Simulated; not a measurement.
# Single-point calculation, with input and output: Sc2AlF3 (part 1 of 2)

Sc2AlF3 (6 atoms in the cell), computed with DFT PBE, scalar-relativistic, plane waves, PAW, spin-polarised.

The structure was made by a generator, so it may or may not be a known phase. Figures and captions count atoms from 1; the log counts them from 0 in places.

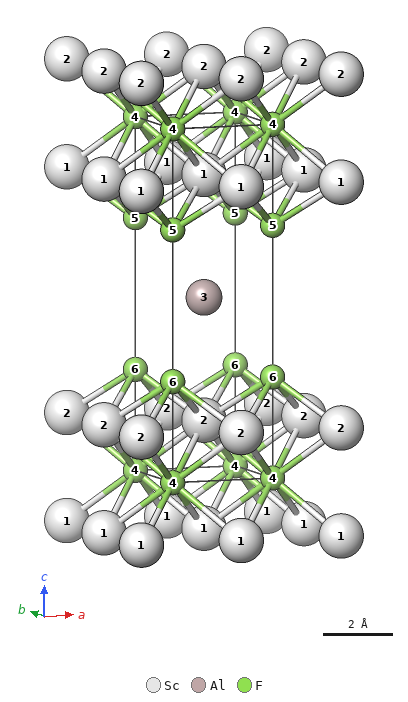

*The structure (ball-and-stick view of the cell of the calculation, seen slightly off an axis; neighbours outside the cell are drawn fainter; atoms are numbered from 1 in the order of the input). An atom can appear more than once, as a periodic image.*

**Input file**
```yaml
crystal:
  lattice:
    - [3.10669098, 0.0, 0.0]
    - [0.0, 3.10669098, 0.0]
    - [0.0, 0.0, 10.38506998]
  atoms:
    - { symbol: Sc, position: [0.5, 0.5, 0.84736025] }
    - { symbol: Sc, position: [0.5, 0.5, 0.15263975] }
    - { symbol: Al, position: [0.5, 0.5, 0.5] }
    - { symbol: F, position: [0.0, 0.0, 0.0], spin: 1.0 }
    - { symbol: F, position: [0.0, 0.0, 0.71455228], spin: 1.0 }
    - { symbol: F, position: [0.0, 0.0, 0.28544772], spin: 1.0 }
basis:
  ecutwfc: 420
kpoints:
  mp_grid: { grid: [6, 6, 2] }
hamiltonian:
  xc: pbe
scf:
  occupations: { method: gaussian, width: 0.1 }
  lower_state_search: "off"
output:
  forces: true
  stress: true
  eigenvalues: true
  populations: true
magnetization:
  spin_polarized: true
```

Launch command:
```bash
dft run input.yaml --threads 1 --pin off --max-ram 2560MiB --backend cpu --events-out ev --progress --plain --runs-dir out
```

**Output**
```
Engine: dft, aarch64-unknown-linux-gnu
Pseudopotentials: kind: paw
Pseudopotential: Sc, paw, valence charge 11, recommended cutoff 420 eV (normal), Sc.paw
Pseudopotential: Al, paw, valence charge 3, recommended cutoff 420 eV (normal), Al.paw
Pseudopotential: F, paw, valence charge 7, recommended cutoff 420 eV (normal), F.paw
Functional definition: PBE
  parameter kappa = 0.804
  parameter beta = 0.06672455060314922
  exchange = pbe_x(kappa = kappa, mu = beta*pi^2/3)
  correlation = pbe_c(beta = beta)
Crystal: 6 atoms, lattice volume = 100.232 Å³
Basis set: ecut = 420 eV, 1979 PW (Γ), exchange–correlation on 48×48×144 points (8 copies of the dense FFT grid, shifted against one another)
Bands: 31, of which v1, the nominal top of the filled ones, is band 23 counted from 1 (22 counted from 0)
Symmetry: 16 space group operations
Space group: P4/mmm (ITA 123), of the structure as read, at distance tolerance 4.6e-5 Å
Magnetic group: BNS 123.339 (UNI 999), of the structure as read, at distance tolerance 4.6e-5 Å
k-points: 20 of 72
Non-local potential: Sc, projectors of the file, l = 0: 3, l = 1: 2, l = 2: 3, l = 3: 1
Non-local potential: Al, projectors of the file, l = 0: 2, l = 1: 2, l = 2: 1
Non-local potential: F, projectors of the file, l = 0: 2, l = 1: 2, l = 2: 1
PAW form: soft (Blöchl's): semilocal exchange-correlation on the pseudo side does not see the compensation charge
PAW one-centre angular grid: Sc, 590 points (default); XC on 64 Gauss nodes
PAW one-centre angular grid: Al, 110 points (default); XC on 64 Gauss nodes
PAW one-centre angular grid: F, 110 points (default); XC on 64 Gauss nodes
Initial density: superposition of atomic densities (chi_scale 0.1, normalization cell, long waves kept (reshape's long-wave potential 0.96 eV rms))
Starting moments: Σ|m| = 3 μB on 3 of 6 sites
Initial wavefunctions: pseudopotential atomic-orbital guess
Functional: x = pbe(κ = 0.804, μ = 0.2195149727645171), c = pbe(β = 0.06672455060314922)
```

Timing: the PBE single point behind this (6 atoms in its input) took 22 s on one thread of Arm Neoverse V2, with a peak memory of 0.41 GiB. The host was shared, and the program was a development build.
